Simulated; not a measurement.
# C6H5N: geometry optimisation, by script

A script is to give a geometry optimisation; the system is C6H5N. SMILES: N#CC1=CCC=C1.

Computed with the Python package of the program. Level of theory: r2SCAN/6-31G*.

**The experiment to reproduce.**

From “Interstellar Detection of 2-Cyanocyclopentadiene, C5H5CN, a Second Five-Membered Ring Toward TMC-1”, 2021, arxiv:2102.09595, for the gas of C6H5N: rotational constant 1559.65 ± 0.0002 MHz.

The runs below are set against these values where they give the same quantity.

**1. The structure**

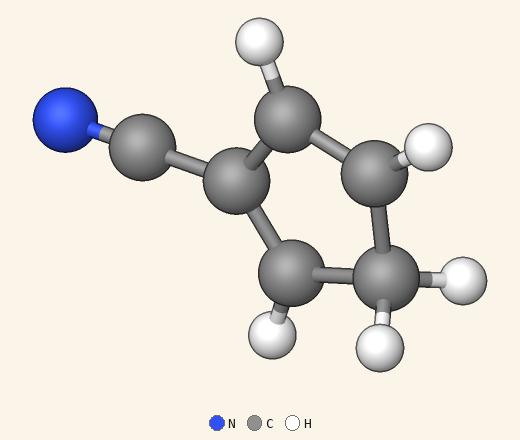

The starting structure, viewed from a chosen angle; nitrogen blue, carbon grey, hydrogen white.

The script reads c6h5n.xyz:

```xyz
12

N     3.50630    0.08690   -0.26830
C     2.34940    0.06100   -0.17920
C     0.93770    0.02980   -0.07040
C     0.15450   -1.04870   -0.22910
C    -1.28210   -0.66030   -0.03170
C    -1.17040    0.80790    0.26230
C     0.11840    1.17890    0.23370
H     0.48900   -2.04900   -0.46290
H    -1.72560   -1.19970    0.81020
H    -1.86830   -0.83890   -0.93770
H    -2.00910    1.45770    0.46490
H     0.50020    2.17440    0.40800
```

**2. The code**

opt_c6h5n.py

```python
'''Relax the C6H5N molecule.'''

import itertools
import logging
import sys

import dft as az
from ase.data import atomic_numbers, covalent_radii
import numpy as np

logging.basicConfig(stream=sys.stdout, format='%(name)s: %(message)s')
logger = logging.getLogger('calc')
logger.setLevel(logging.INFO)

mol = az.Crystal.molecule_from_extxyz('c6h5n.xyz')

setup = mol.calculation().basis(gaussian='6-31G*').functional('r2SCAN')
symbols = [site.symbol for site in mol.cartesian_sites]
start = np.array([site.position_ang for site in mol.cartesian_sites], dtype=float)
def progress(event):
    if event['event'] == 'relax_step':
        row = event['data']
        logger.info(f'step {row["step"]:3d}  E = {row["lagrangian_ev"]:.6f} eV  largest force component {row["allowed_force_max_ev_ang"]:.4f} eV/A')


r = setup.relax(force_tolerance=0.01).session().plan().execute(on_event=progress).report
end = np.array(r['positions_ang'])

logger.info(f'E = {r["free_energy_ev"]:.6f} eV = {r["free_energy_ev"] / 27.211386246:.7f} Ha')
print('converged:', r['converged'], ' doubts:', r['published_state_doubts'] or 'none')

# pairs closer than 1.2 times the sum of covalent radii, before or after
radius = [covalent_radii[atomic_numbers[s]] for s in symbols]
span = lambda where, i, j: np.linalg.norm(where[i] - where[j])
bonded = [(i, j) for i, j in itertools.combinations(range(len(symbols)), 2) if min(span(start, i, j), span(end, i, j)) < 1.2 * (radius[i] + radius[j])]
logger.info('pair        before    after (A)')
for i, j in bonded:
    print(f'{symbols[i]}{i}-{symbols[j]}{j}'.ljust(10), f'{span(start, i, j):8.4f} {span(end, i, j):8.4f}')
```

**3. The input behind the calls**

The package turns the script's settings into the engine's input:

```yaml
crystal:
  periodic: [false, false, false]
  atoms:
    - { symbol: "N", position_ang: [3.5063, 0.0869, -0.2683] }
    - { symbol: C, position_ang: [2.3494, 0.061, -0.1792] }
    - { symbol: C, position_ang: [0.9377, 0.0298, -0.0704] }
    - { symbol: C, position_ang: [0.1545, -1.0487, -0.2291] }
    - { symbol: C, position_ang: [-1.2821, -0.6603, -0.0317] }
    - { symbol: C, position_ang: [-1.1704, 0.8079, 0.2623] }
    - { symbol: C, position_ang: [0.1184, 1.1789, 0.2337] }
    - { symbol: H, position_ang: [0.489, -2.049, -0.4629] }
    - { symbol: H, position_ang: [-1.7256, -1.1997, 0.8102] }
    - { symbol: H, position_ang: [-1.8683, -0.8389, -0.9377] }
    - { symbol: H, position_ang: [-2.0091, 1.4577, 0.4649] }
    - { symbol: H, position_ang: [0.5002, 2.1744, 0.408] }
basis:
  gaussian:
    orbitals: "6-31G*"
hamiltonian:
  xc: r2scan
relax:
  f_tol: 0.01
```

**4. The run**

Run with:

```bash
$ python opt_c6h5n.py
```

The log of the run:

```text
calc: step   1  E = -7787.087915 eV  largest force component 1.0726 eV/A
calc: step   2  E = -7787.135231 eV  largest force component 0.3285 eV/A
calc: step   3  E = -7787.141119 eV  largest force component 0.0904 eV/A
calc: step   4  E = -7787.141417 eV  largest force component 0.0220 eV/A
calc: step   5  E = -7787.141494 eV  largest force component 0.0162 eV/A
calc: step   6  E = -7787.141524 eV  largest force component 0.0109 eV/A
calc: step   7  E = -7787.141543 eV  largest force component 0.0022 eV/A
calc: E = -7787.141549 eV = -286.1721736 Ha
converged: True  doubts: none
calc: pair        before    after (A)
N0-C1        1.1606   1.1685
C1-C2        1.4162   1.4216
C2-C3        1.3423   1.3616
C2-C6        1.4437   1.4733
C3-C4        1.5012   1.4955
C3-H7        1.0803   1.0845
C4-C5        1.5015   1.5005
C4-H8        1.0938   1.1027
C4-H9        1.0938   1.1027
C5-C6        1.3414   1.3492
C5-H10       1.0801   1.0851
C6-H11       1.0804   1.0853
```

Run time: 28 s. Hardware: 1 thread of AMD EPYC 9R45 (Zen 5), shared host; peak memory 0.26 GiB.

**5. Size and end state of the run**

From the engine's report, whether the script printed it or not:

| item | value |
| --- | --- |
| SCF cycles in all | 88 |
| orbitals | 115 |
| total energy (eV) | -7787.14155 |

**6. Path of the relaxation**

The steps of the relaxation:

| step | E - E(step 1) (eV) | largest force component (eV/Å) |
| --- | --- | --- |
| 1 | 0.0000 | 1.0726 |
| 2 | -0.0473 | 0.3285 |
| 3 | -0.0532 | 0.0904 |
| 4 | -0.0535 | 0.0220 |
| 5 | -0.0536 | 0.0162 |
| 6 | -0.0536 | 0.0109 |
| 7 | -0.0536 | 0.0022 |

Step 1 is the start.

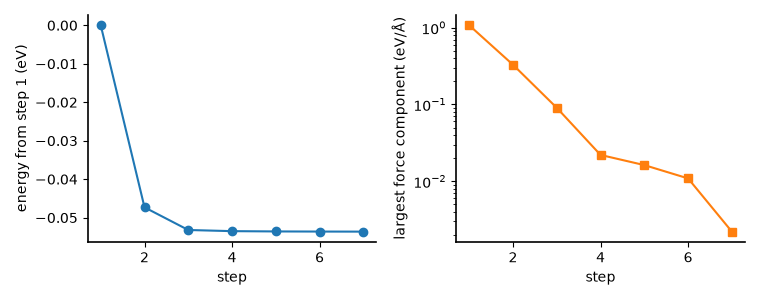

Energy and largest force along the relaxation.

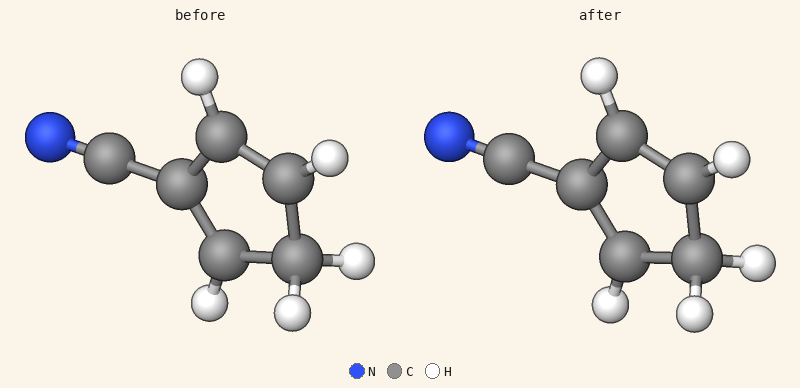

The structure before (left) and after (right) the relaxation, drawn at the same scale. The change is too small to see at this scale.

Before: Bond lengths: N1–C2 1.161 Å, C2–C3 1.416 Å, C3–C4 1.342 Å, C4–C5 1.501 Å, C5–C6 1.502 Å, C3–C7 1.444 Å, C6–C7 1.341 Å, C4–H8 1.080 Å, C5–H9 1.094 Å, C5–H10 1.094 Å, C6–H11 1.080 Å, C7–H12 1.080 Å. Angles (14 of 19 angles, heavy atoms first): N1–C2–C3 180.0°, C2–C3–C4 126.2°, C2–C3–C7 124.4°, C4–C3–C7 109.5°, C3–C4–C5 109.6°, C4–C5–C6 102.0°, C5–C6–C7 109.7°, C3–C7–C6 109.2°, C3–C4–H8 126.1°, C5–C4–H8 124.4°, C4–C5–H9 111.2°, C4–C5–H10 111.2°, C6–C5–H9 111.2°, C6–C5–H10 111.2°.

After: Bond lengths: N1–C2 1.169 Å, C2–C3 1.422 Å, C3–C4 1.362 Å, C4–C5 1.496 Å, C5–C6 1.501 Å, C3–C7 1.473 Å, C6–C7 1.349 Å, C4–H8 1.085 Å, C5–H9 1.103 Å, C5–H10 1.103 Å, C6–H11 1.085 Å, C7–H12 1.085 Å. Angles (14 of 19 angles, heavy atoms first): N1–C2–C3 179.0°, C2–C3–C4 126.0°, C2–C3–C7 124.5°, C4–C3–C7 109.5°, C3–C4–C5 108.5°, C4–C5–C6 103.9°, C5–C6–C7 109.5°, C3–C7–C6 108.6°, C3–C4–H8 126.3°, C5–C4–H8 125.2°, C4–C5–H9 111.6°, C4–C5–H10 111.6°, C6–C5–H9 112.2°, C6–C5–H10 112.2°.

**7. Outcome**

| quantity | value |
| --- | --- |
| total energy | -7787.1415 eV |
| dipole moment | 4.95 D |
| moves of the relaxation | 6 |
| energy gained | 0.054 eV |
| last largest force component | 0.0022 eV/Å |

**Reading.** The relaxed geometry gives a rotational constant C of 1558.1 MHz for the commonest isotopes; measured is 1559.65 MHz (“Interstellar Detection of 2-Cyanocyclopentadiene, C5H5CN, a Second Five-Membered Ring Toward TMC-1”, 2021, arxiv:2102.09595), a miss of -0.1 %. Ground-state constants hold zero-point motion. After 6 moves the largest shift is 0.028 Å. The end point is the stationary point reached from this start; no frequency run checks that it is a minimum, and the basis set is modest.
